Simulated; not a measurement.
Run report: ZnSe, geometry relaxation (part 1 of 3)

ZnSe (6 atoms in the cell), computed with DFT PBE+D3(BJ), scalar-relativistic, plane waves, PAW, no spin polarisation.

The structure derives from an entry of the Crystallography Open Database. It belongs to a series of runs on one base structure; here: 3 Zn put on empty site 1 of 1 host cells, relaxed. Figures and captions count atoms from 1; the log counts them from 0 in places.

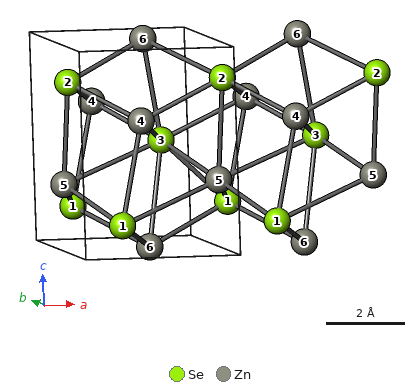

**Figure 1.** The structure as given in the input (ball-and-stick view of the cell of the calculation, repeated 2 × 1 × 1, seen slightly off an axis; atoms are numbered from 1 in the order of the input).

## Results in brief

```tsv
quantity	value
outcome	converged
space group (tolerance 0.01 Å)	C2 (5) → P6₄22 (181)
electrons treated	84
free energy	−26369.7267 eV
Fermi energy	8.793 eV
gap on the k-point mesh	0.68 eV
pressure	0.00 GPa
final volume	122.30 Å³
largest force (length of the vector) at the end	0.001 eV/Å
final cell	a = 3.955 Å, b = 3.955 Å, c = 9.030 Å, α = 89.99°, β = 90.00°, γ = 120.00°
hardware	2 threads of Intel Xeon (Granite Rapids), 16 GiB of memory available, shared host
wall time	3.4 min (CPU time 6.8 min)
peak memory	0.68 GiB
```

## Input file
```yaml
crystal:
  lattice:
    - [4.0727728247, 0.0, 0.0]
    - [-2.0363864123, 3.8852804005, 0.2464780961]
    - [0.0, 0.3581556704, 5.371719415]
  atoms:
    - { symbol: Se, position: [0.2394910155, -0.0147210933, 0.1596947359] }
    - { symbol: Se, position: [-0.003541228, 0.2397691062, 0.8299790721] }
    - { symbol: Se, position: [0.7419685726, 0.7307887073, 0.4894103998] }
    - { symbol: Zn, position: [0.3815283423, -0.0147210932, 0.659694736] }
    - { symbol: Zn, position: [-0.0068474268, 0.3751940352, 0.3268474311] }
    - { symbol: Zn, position: [0.6032374448, 0.5953637784, 0.9925420408] }
basis:
  ecutwfc: 420
kpoints:
  mp_grid: { grid: [6, 6, 4] }
hamiltonian:
  xc: pbe
  dispersion: d3bj
scf:
  occupations: { method: gaussian, width: 0.1 }
output:
  forces: true
  stress: true
  eigenvalues: true
relax:
  adjacent_minimum: "off"
  f_tol: 0.0325
  max_steps: 70
  cell: { stress_tol: 0.24 }
```

Command:
```bash
dft run input.yaml --threads 2 --pin off --max-ram 5120MiB --backend cpu --events-out ev --progress --plain --runs-dir out
```

## The program's output
```
Engine: dft, x86_64-unknown-linux-gnu
Pseudopotentials: kind: paw
Pseudopotential: Se, paw, valence charge 16, recommended cutoff 420 eV (normal), Se.paw
Pseudopotential: Zn, paw, valence charge 12, recommended cutoff 420 eV (normal), Zn.paw
Functional definition: PBE
  parameter kappa = 0.804
  parameter beta = 0.06672455060314922
  exchange = pbe_x(kappa = kappa, mu = beta*pi^2/3)
  correlation = pbe_c(beta = beta)
Crystal: 6 atoms, lattice volume = 84.642 Å³
Basis set: ecut = 420 eV, 1655 PW (Γ), exchange–correlation on 60×60×72 points (8 copies of the dense FFT grid, shifted against one another)
Bands: 51, of which v1, the nominal top of the filled ones, is band 42 counted from 1 (41 counted from 0)
Symmetry: 2 space group operations
Space group: C2 (ITA 5), of the structure as read, at distance tolerance 4.4e-5 Å
k-points: 47 of 144 (time reversal used)
Non-local potential: Se, projectors of the file, l = 0: 2, l = 1: 2, l = 2: 3, l = 3: 1
Non-local potential: Zn, projectors of the file, l = 0: 2, l = 1: 2, l = 2: 3, l = 3: 1
PAW form: soft (Blöchl's): semilocal exchange-correlation on the pseudo side does not see the compensation charge
PAW one-centre angular grid: Se, 590 points (default); XC on 64 Gauss nodes
PAW one-centre angular grid: Zn, 590 points (default); XC on 64 Gauss nodes
Initial density: superposition of atomic densities (neutral atoms: chi_scale 0, normalization atom), corrected by the library's trained network
Initial wavefunctions: pseudopotential atomic-orbital guess
Functional: x = pbe(κ = 0.804, μ = 0.2195149727645171), c = pbe(β = 0.06672455060314922)
SCF iter   1: F=—  HF=-26362.467649 eV  |F-HF|=—  |Δ(HF+E_count)|=         —  Δρ=4.43e-3  dr2=1.64e-2  ethr=1.77e-3  ⟨swp⟩=6.9  Hψ=9847  notcnv=0  defer=31
preconditioner: auto → Kerker (q_TF=auto, 2.725 Å⁻¹)  [metal: Δε(μ)=0.051 eV  Ē_g=11.856 eV  σ=0.100 eV  W_gap=0.28  n_scr=24 (ndim 8)  ℏωp=29.7 eV  f_vac=0.000  D(μ)=2.12/eV (n_scr^D=14)]
SCF iter   2: F=—  HF=-26362.464662 eV  |F-HF|=—  |Δ(HF+E_count)|=   2.99e-3  Δρ=2.72e-3  dr2=6.39e-3  ethr=1.95e-5  ⟨swp⟩=1.0  Hψ=2773  notcnv=0  defer=44
SCF iter   3: F=—  HF=-26362.463975 eV  |F-HF|=—  |Δ(HF+E_count)|=   6.87e-4  Δρ=1.53e-3  dr2=1.37e-3  ethr=7.61e-6  ⟨swp⟩=2.0  Hψ=3497  notcnv=0  defer=44
SCF iter   4: F=—  HF=-26362.463051 eV  |F-HF|=—  |Δ(HF+E_count)|=   9.24e-4  Δρ=3.73e-4  dr2=1.07e-4  ethr=1.63e-6  ⟨swp⟩=2.0  Hψ=3400  notcnv=0  defer=44
SCF iter   5: F=—  HF=-26362.463064 eV  |F-HF|=—  |Δ(HF+E_count)|=   1.28e-5  Δρ=1.26e-4  dr2=2.63e-5  ethr=1.27e-7  ⟨swp⟩=2.0  Hψ=4248  notcnv=0  defer=44
SCF iter   6: F=—  HF=-26362.463047 eV  |F-HF|=—  |Δ(HF+E_count)|=   1.77e-5  Δρ=6.23e-5  dr2=5.60e-6  ethr=3.13e-8  ⟨swp⟩=2.0  Hψ=4247  notcnv=0  defer=44
SCF iter   7: F=—  HF=-26362.463046 eV  |F-HF|=—  |Δ(HF+E_count)|=   1.11e-6  Δρ=2.32e-5  dr2=6.13e-7  ethr=6.67e-9  ⟨swp⟩=2.0  Hψ=4248  notcnv=0  defer=44
SCF iter   8: F=—  HF=-26362.463046 eV  |F-HF|=—  |Δ(HF+E_count)|=   2.37e-9  Δρ=1.66e-5  dr2=1.89e-7  ethr=7.29e-10  ⟨swp⟩=2.0  Hψ=4013  notcnv=0  defer=44
SCF iter   9: F=-26362.463045 eV  HF=-26362.463045 eV  |F-HF|=5.62e-8  |Δ(HF+E_count)|=   1.13e-7  Δρ=7.85e-6  dr2=3.59e-8  ethr=1.19e-10  ⟨swp⟩=9.6  Hψ=12377  notcnv=0
SCF 1 converged in 9 iterations: F = -26362.463045 eV  dr2 = 3.59e-8
  greatest PAW one-centre occupation: 1.000 electrons in one spin orbital (limit 2), on the Se atom at site 0 (counted from 0), in its partial waves of l = 2
relax step   1: F+E_penalty+E_count = -26362.46304536 eV  Δ(F+E_penalty+E_count) = +0.000e0 eV  max|allowed force component| = 3.481e0 eV/Å  Δτ_max = 0.0000 Å  P = +38.739 GPa  Ω = 84.642 Å³  (9 SCF iters, dr2 threshold 1.00e-7 eV, accepted)
Crystal: 6 atoms, lattice volume = 95.623 Å³
Basis set: ecut = 420 eV, 1885 PW (Γ), exchange–correlation on 60×60×72 points (8 copies of the dense FFT grid, shifted against one another)
Initial density: handed on by an earlier stage of this run
Initial wavefunctions: those handed on with the density
iter 1 solved again at ethr=1.34e-4 eV; its pass at ethr=3.10e-3 eV (dr2=1.12e-1 eV) is discarded
SCF iter   1: F=—  HF=-26364.779102 eV  |F-HF|=—  |Δ(HF+E_count)|=         —  Δρ=9.00e-3  dr2=1.12e-1  ethr=1.34e-4  ⟨swp⟩=1.4  Hψ=13955  notcnv=0
preconditioner: auto → Kerker (q_TF=auto, 2.670 Å⁻¹)  [metal: Δε(μ)=0.016 eV  Ē_g=11.073 eV  σ=0.100 eV  W_gap=0.09  n_scr=24 (ndim 8)  ℏωp=27.9 eV  f_vac=0.000  D(μ)=3.39/eV (n_scr^D=22)]
SCF iter   2: F=—  HF=-26364.757325 eV  |F-HF|=—  |Δ(HF+E_count)|=   2.18e-2  Δρ=5.19e-3  dr2=3.79e-2  ethr=1.33e-4  ⟨swp⟩=2.1  Hψ=2791  notcnv=0
SCF iter   3: F=—  HF=-26364.749829 eV  |F-HF|=—  |Δ(HF+E_count)|=   7.50e-3  Δρ=1.91e-3  dr2=2.50e-3  ethr=4.51e-5  ⟨swp⟩=2.1  Hψ=4735  notcnv=0
SCF iter   4: F=—  HF=-26364.748550 eV  |F-HF|=—  |Δ(HF+E_count)|=   1.28e-3  Δρ=9.12e-4  dr2=6.45e-4  ethr=2.97e-6  ⟨swp⟩=2.0  Hψ=4087  notcnv=0
SCF iter   5: F=—  HF=-26364.748461 eV  |F-HF|=—  |Δ(HF+E_count)|=   8.85e-5  Δρ=2.24e-4  dr2=9.68e-5  ethr=7.68e-7  ⟨swp⟩=2.1  Hψ=3612  notcnv=0
SCF iter   6: F=—  HF=-26364.748443 eV  |F-HF|=—  |Δ(HF+E_count)|=   1.82e-5  Δρ=1.02e-4  dr2=1.92e-5  ethr=1.15e-7  ⟨swp⟩=2.0  Hψ=4375  notcnv=0
SCF iter   7: F=—  HF=-26364.748439 eV  |F-HF|=—  |Δ(HF+E_count)|=   3.51e-6  Δρ=5.03e-5  dr2=2.90e-6  ethr=2.28e-8  ⟨swp⟩=2.0  Hψ=4377  notcnv=0
SCF iter   8: F=-26364.748439 eV  HF=-26364.748439 eV  |F-HF|=3.19e-7  |Δ(HF+E_count)|=   3.53e-7  Δρ=1.74e-5  dr2=2.73e-7  ethr=7.14e-10  ⟨swp⟩=7.0  Hψ=11977  notcnv=0
SCF 2 converged in 8 iterations: F = -26364.748439 eV  dr2 = 2.73e-7
relax step   2: F+E_penalty+E_count = -26364.74843879 eV  Δ(F+E_penalty+E_count) = -2.285e0 eV  max|allowed force component| = 1.630e0 eV/Å  Δτ_max = 0.0776 Å  P = +15.495 GPa  Ω = 95.623 Å³  energy of the carried Pulay correction = -6.843e-3 eV  (8 SCF iters, dr2 threshold 6.00e-7 eV, accepted)
[... from here on the SCF iterations and repeated set-up lines of each step are left out, up to the last step ...]
SCF 3 converged in 9 iterations: F = -26365.668307 eV  dr2 = 1.19e-7
relax step   3: F+E_penalty+E_count = -26365.66830715 eV  Δ(F+E_penalty+E_count) = -9.199e-1 eV  max|allowed force component| = 6.176e-1 eV/Å  Δτ_max = 0.0985 Å  P = +4.540 GPa  Ω = 103.648 Å³  energy of the carried Pulay correction = -1.134e-2 eV  (9 SCF iters, dr2 threshold 6.00e-7 eV, accepted)
SCF 4 converged in 8 iterations: F = -26365.952020 eV  dr2 = 2.20e-7
relax step   4: F+E_penalty+E_count = -26365.95201973 eV  Δ(F+E_penalty+E_count) = -2.837e-1 eV  max|allowed force component| = 1.548e-1 eV/Å  Δτ_max = 0.1178 Å  P = +1.639 GPa  Ω = 106.018 Å³  energy of the carried Pulay correction = -1.260e-2 eV  (8 SCF iters, dr2 threshold 6.00e-7 eV, accepted)
SCF 5 converged in 7 iterations: F = -26366.087810 eV  dr2 = 2.32e-7
relax step   5: F+E_penalty+E_count = -26366.08781018 eV  Δ(F+E_penalty+E_count) = -1.358e-1 eV  max|allowed force component| = 8.919e-2 eV/Å  Δτ_max = 0.0455 Å  P = +0.690 GPa  Ω = 107.356 Å³  energy of the carried Pulay correction = -1.330e-2 eV  (7 SCF iters, dr2 threshold 6.00e-7 eV, accepted)
SCF 6 converged in 7 iterations: F = -26366.258081 eV  dr2 = 3.17e-7
relax step   6: F+E_penalty+E_count = -26366.25808118 eV  Δ(F+E_penalty+E_count) = -1.703e-1 eV  max|allowed force component| = 1.852e-1 eV/Å  Δτ_max = 0.0374 Å  P = +0.026 GPa  Ω = 108.070 Å³  energy of the carried Pulay correction = -1.366e-2 eV  (7 SCF iters, dr2 threshold 6.00e-7 eV, accepted)
SCF 7 converged in 8 iterations: F = -26366.454976 eV  dr2 = 2.52e-7
relax step   7: F+E_penalty+E_count = -26366.45497610 eV  Δ(F+E_penalty+E_count) = -1.969e-1 eV  max|allowed force component| = 3.074e-1 eV/Å  Δτ_max = 0.0262 Å  P = -0.444 GPa  Ω = 107.779 Å³  energy of the carried Pulay correction = -1.351e-2 eV  (8 SCF iters, dr2 threshold 6.00e-7 eV, accepted)
SCF 8 converged in 8 iterations: F = -26366.658694 eV  dr2 = 3.91e-7
relax step   8: F+E_penalty+E_count = -26366.65869436 eV  Δ(F+E_penalty+E_count) = -2.037e-1 eV  max|allowed force component| = 3.721e-1 eV/Å  Δτ_max = 0.0231 Å  P = -1.272 GPa  Ω = 106.849 Å³  energy of the carried Pulay correction = -1.303e-2 eV  (8 SCF iters, dr2 threshold 6.00e-7 eV, accepted)
SCF 9 converged in 9 iterations: F = -26366.823807 eV  dr2 = 1.90e-7
relax step   9: F+E_penalty+E_count = -26366.82380742 eV  Δ(F+E_penalty+E_count) = -1.651e-1 eV  max|allowed force component| = 1.790e-1 eV/Å  Δτ_max = 0.0747 Å  P = -0.886 GPa  Ω = 103.414 Å³  energy of the carried Pulay correction = -1.122e-2 eV  (9 SCF iters, dr2 threshold 6.00e-7 eV, accepted)
SCF 10 converged in 7 iterations: F = -26366.836880 eV  dr2 = 5.36e-7
relax step  10: F+E_penalty+E_count = -26366.83688035 eV  Δ(F+E_penalty+E_count) = -1.307e-2 eV  max|allowed force component| = 1.147e-1 eV/Å  Δτ_max = 0.0244 Å  P = +0.321 GPa  Ω = 102.217 Å³  energy of the carried Pulay correction = -1.057e-2 eV  (7 SCF iters, dr2 threshold 6.00e-7 eV, accepted)
SCF 11 converged in 7 iterations: F = -26366.852457 eV  dr2 = 1.70e-7
relax step  11: F+E_penalty+E_count = -26366.85245679 eV  Δ(F+E_penalty+E_count) = -1.558e-2 eV  max|allowed force component| = 5.630e-2 eV/Å  Δτ_max = 0.0677 Å  P = +0.377 GPa  Ω = 102.182 Å³  energy of the carried Pulay correction = -1.055e-2 eV  (7 SCF iters, dr2 threshold 6.00e-7 eV, accepted)
SCF 12 converged in 7 iterations: F = -26366.862302 eV  dr2 = 2.09e-7
relax step  12: F+E_penalty+E_count = -26366.86230222 eV  Δ(F+E_penalty+E_count) = -9.845e-3 eV  max|allowed force component| = 1.536e-1 eV/Å  Δτ_max = 0.0740 Å  P = +0.078 GPa  Ω = 103.052 Å³  energy of the carried Pulay correction = -1.102e-2 eV  (7 SCF iters, dr2 threshold 6.00e-7 eV, accepted)
SCF 13 converged in 9 iterations: F = -26366.966838 eV  dr2 = 3.04e-7
relax step  13: F+E_penalty+E_count = -26366.96683835 eV  Δ(F+E_penalty+E_count) = -1.045e-1 eV  max|allowed force component| = 7.464e-1 eV/Å  Δτ_max = 0.1950 Å  P = +0.413 GPa  Ω = 105.768 Å³  energy of the carried Pulay correction = -1.247e-2 eV  (9 SCF iters, dr2 threshold 6.00e-7 eV, accepted)
SCF 14 converged in 8 iterations: F = -26367.203794 eV  dr2 = 2.46e-7
relax step  14: F+E_penalty+E_count = -26367.20379394 eV  Δ(F+E_penalty+E_count) = -2.370e-1 eV  max|allowed force component| = 8.422e-1 eV/Å  Δτ_max = 0.1952 Å  P = +0.673 GPa  Ω = 109.224 Å³  energy of the carried Pulay correction = -1.425e-2 eV  (8 SCF iters, dr2 threshold 6.00e-7 eV, accepted)
SCF 15 converged in 9 iterations: F = -26367.410272 eV  dr2 = 6.74e-8
relax step  15: F+E_penalty+E_count = -26367.41027180 eV  Δ(F+E_penalty+E_count) = -2.065e-1 eV  max|allowed force component| = 6.699e-1 eV/Å  Δτ_max = 0.1949 Å  P = -1.189 GPa  Ω = 114.049 Å³  energy of the carried Pulay correction = -1.664e-2 eV  (9 SCF iters, dr2 threshold 6.00e-7 eV, accepted)
SCF 16 converged in 8 iterations: F = -26367.583802 eV  dr2 = 3.29e-7
relax step  16: F+E_penalty+E_count = -26367.58380219 eV  Δ(F+E_penalty+E_count) = -1.735e-1 eV  max|allowed force component| = 3.714e-1 eV/Å  Δτ_max = 0.2000 Å  P = +1.377 GPa  Ω = 113.961 Å³  energy of the carried Pulay correction = -1.660e-2 eV  (8 SCF iters, dr2 threshold 6.00e-7 eV, accepted)
SCF 17 converged in 8 iterations: F = -26367.661882 eV  dr2 = 2.50e-7
relax step  17: F+E_penalty+E_count = -26367.66188223 eV  Δ(F+E_penalty+E_count) = -7.808e-2 eV  max|allowed force component| = 1.935e-1 eV/Å  Δτ_max = 0.1933 Å  P = -0.086 GPa  Ω = 115.175 Å³  energy of the carried Pulay correction = -1.718e-2 eV  (8 SCF iters, dr2 threshold 6.00e-7 eV, accepted)
SCF 18 converged in 8 iterations: F = -26367.531313 eV  dr2 = 2.92e-7
relax step  18: F+E_penalty+E_count = -26367.53131323 eV  Δ(F+E_penalty+E_count) = +1.306e-1 eV  max|allowed force component| = 4.760e-1 eV/Å  Δτ_max = 0.1994 Å  P = -4.600 GPa  Ω = 119.670 Å³  energy of the carried Pulay correction = -1.929e-2 eV  (8 SCF iters, dr2 threshold 6.00e-7 eV, rejected (line search))
SCF 19 converged in 11 iterations: F = -26367.697481 eV  dr2 = 2.04e-10
relax step  19: F+E_penalty+E_count = -26367.69748145 eV  Δ(F+E_penalty+E_count) = -3.560e-2 eV  max|allowed force component| = 6.669e-2 eV/Å  Δτ_max = 0.0997 Å  P = -0.098 GPa  Ω = 115.084 Å³  energy of the carried Pulay correction = -1.714e-2 eV  (11 SCF iters, accepted)
SCF 20 converged in 7 iterations: F = -26367.701927 eV  dr2 = 4.01e-8
relax step  20: F+E_penalty+E_count = -26367.70192724 eV  Δ(F+E_penalty+E_count) = -4.446e-3 eV  max|allowed force component| = 1.611e-2 eV/Å  Δτ_max = 0.0492 Å  P = -0.069 GPa  Ω = 114.871 Å³  energy of the carried Pulay correction = -1.704e-2 eV  (7 SCF iters, dr2 threshold 4.67e-7 eV, accepted)
SCF 21 converged in 10 iterations: F = -26368.351430 eV  dr2 = 5.07e-10
relax step  21: F+E_penalty+E_count = -26368.35142999 eV  Δ(F+E_penalty+E_count) = -6.495e-1 eV  max|allowed force component| = 1.882e-2 eV/Å  Δτ_max = 0.0000 Å  P = +5.977 GPa  Ω = 114.871 Å³  stress off target by 1.50e1 GPa  SCF on the basis re-selected at this cell (its energy is not comparable with the rows above)  (10 SCF iters)
SCF 22 converged in 6 iterations: F = -26368.615368 eV  dr2 = 1.91e-7
relax step  22: F+E_penalty+E_count = -26368.61536846 eV  Δ(F+E_penalty+E_count) = -2.639e-1 eV  max|allowed force component| = 2.848e-2 eV/Å  Δτ_max = 0.0180 Å  P = +5.648 GPa  Ω = 115.219 Å³  energy of the carried Pulay correction = -8.148e-5 eV  (6 SCF iters, dr2 threshold 6.00e-7 eV, accepted)
SCF 23 converged in 6 iterations: F = -26368.926823 eV  dr2 = 2.55e-7
relax step  23: F+E_penalty+E_count = -26368.92682305 eV  Δ(F+E_penalty+E_count) = -3.115e-1 eV  max|allowed force component| = 2.472e-2 eV/Å  Δτ_max = 0.0053 Å  P = +3.441 GPa  Ω = 118.093 Å³  energy of the carried Pulay correction = -1.276e-3 eV  (6 SCF iters, dr2 threshold 6.00e-7 eV, accepted)
SCF 24 converged in 6 iterations: F = -26369.193930 eV  dr2 = 2.00e-7
relax step  24: F+E_penalty+E_count = -26369.19393006 eV  Δ(F+E_penalty+E_count) = -2.671e-1 eV  max|allowed force component| = 2.545e-2 eV/Å  Δτ_max = 0.0097 Å  P = +3.040 GPa  Ω = 118.496 Å³  energy of the carried Pulay correction = -1.368e-3 eV  (6 SCF iters, dr2 threshold 6.00e-7 eV, accepted)
SCF 25 converged in 7 iterations: F = -26369.404546 eV  dr2 = 3.03e-7
relax step  25: F+E_penalty+E_count = -26369.40454638 eV  Δ(F+E_penalty+E_count) = -2.106e-1 eV  max|allowed force component| = 2.199e-2 eV/Å  Δτ_max = 0.0128 Å  P = +2.360 GPa  Ω = 119.214 Å³  energy of the carried Pulay correction = -1.607e-3 eV  (7 SCF iters, dr2 threshold 6.00e-7 eV, accepted)
SCF 26 converged in 7 iterations: F = -26369.552764 eV  dr2 = 1.68e-7
relax step  26: F+E_penalty+E_count = -26369.55276377 eV  Δ(F+E_penalty+E_count) = -1.482e-1 eV  max|allowed force component| = 1.615e-2 eV/Å  Δτ_max = 0.0155 Å  P = +1.465 GPa  Ω = 120.075 Å³  energy of the carried Pulay correction = -1.916e-3 eV  (7 SCF iters, dr2 threshold 6.00e-7 eV, accepted)
SCF 27 converged in 7 iterations: F = -26369.629913 eV  dr2 = 2.80e-7
relax step  27: F+E_penalty+E_count = -26369.62991274 eV  Δ(F+E_penalty+E_count) = -7.715e-2 eV  max|allowed force component| = 8.342e-3 eV/Å  Δτ_max = 0.0154 Å  P = +0.533 GPa  Ω = 120.797 Å³  energy of the carried Pulay correction = -2.164e-3 eV  (7 SCF iters, dr2 threshold 6.00e-7 eV, accepted)
SCF 28 converged in 5 iterations: F = -26369.638261 eV  dr2 = 4.78e-7
relax step  28: F+E_penalty+E_count = -26369.63826125 eV  Δ(F+E_penalty+E_count) = -8.349e-3 eV  max|allowed force component| = 1.798e-3 eV/Å  Δτ_max = 0.0082 Å  P = +0.051 GPa  Ω = 121.179 Å³  energy of the carried Pulay correction = -2.308e-3 eV  (5 SCF iters, dr2 threshold 6.00e-7 eV, accepted)
SCF 29 converged in 8 iterations: F = -26369.703429 eV  dr2 = 5.25e-10
```
